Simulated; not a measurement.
# How the atoms of SnSe₂ vibrate

SnSe₂ (space group P3̄m1, No. 164). The arrows show how the atoms move in three of the vibrations at the zone centre; half a period later all arrows turn round. Modes computed with PBEsol+D3(BJ) by linear response (a plane-wave cutoff of 420 eV and 12 × 12 × 6 k-points), at the computed lattice constants.

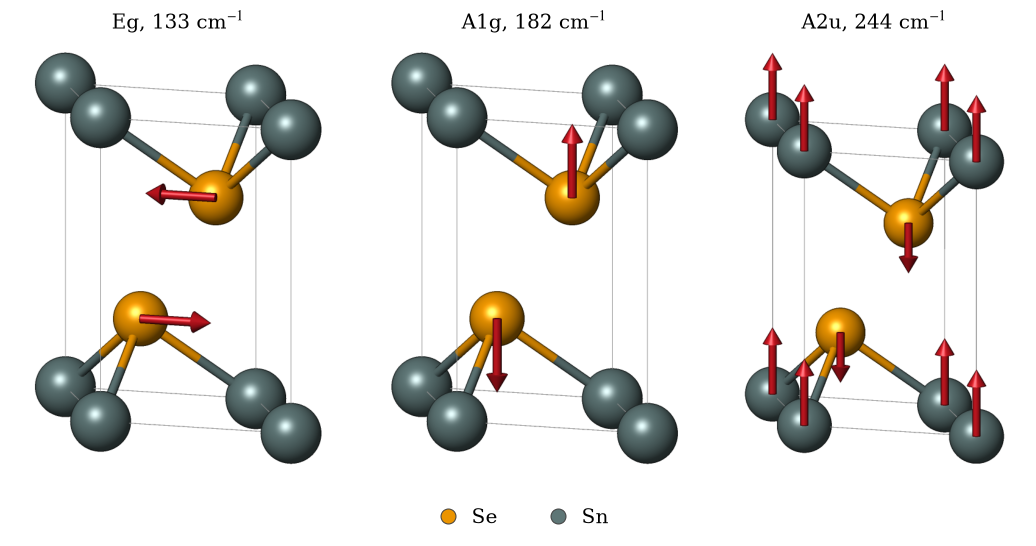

- The Eg mode at 133 cm⁻¹ is twofold, so the motion can also point elsewhere; in it the Sn atom stays at rest and the Se atoms move.
- The A1g mode at 182 cm⁻¹: only Se atoms move.
- The A2u mode at 244 cm⁻¹: Sn has 57 % of the kinetic energy.

Measured cost: 47 s on 4 threads of Arm Neoverse V2, shared host (DFPT phonons, PBEsol+D3(BJ), SnSe2, 3 atoms, k-mesh 12×12×6, cutoff 420 eV).
